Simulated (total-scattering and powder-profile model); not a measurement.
# Cs₃Bi₂Br₉ on a powder diffractometer, simulated

Cs₃Bi₂Br₉ (space group P3̄m1, No. 164); a = 7.972 Å and c = 9.867 Å. The scan is simulated, not measured: kinematic lines for Mo Kα₁ and Kα₂ radiation, an instrument's peak width, crystallites of 60 nm, a background and counting noise; each point is the mean of two steps.

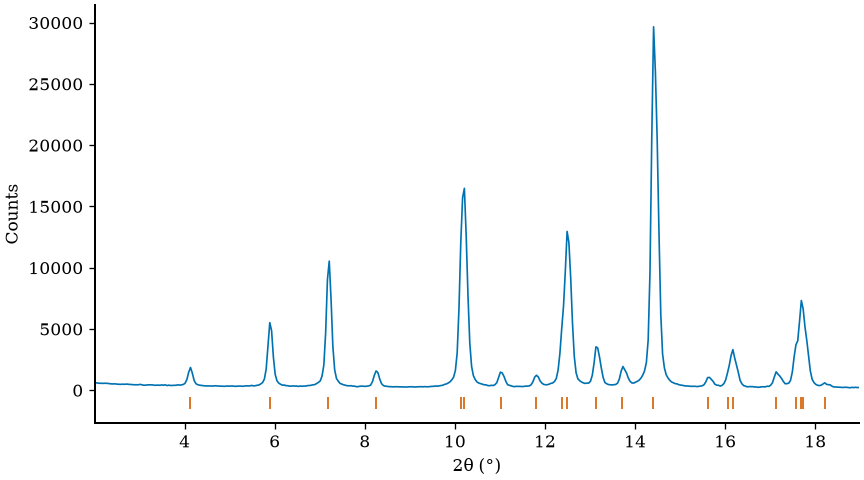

The ticks mark the lines that reach 0.4 % of the strongest. Of the 18 that reach 3 % of the strongest, 13 form maxima of their own and five merge with neighbours. The highest peak, at 14.42°, is (022) with d = 2.828 Å. Kα₂ sets a second peak of half the height beside each line, 0.11° higher for (300) at 17.7°, where a line is 0.11° wide.
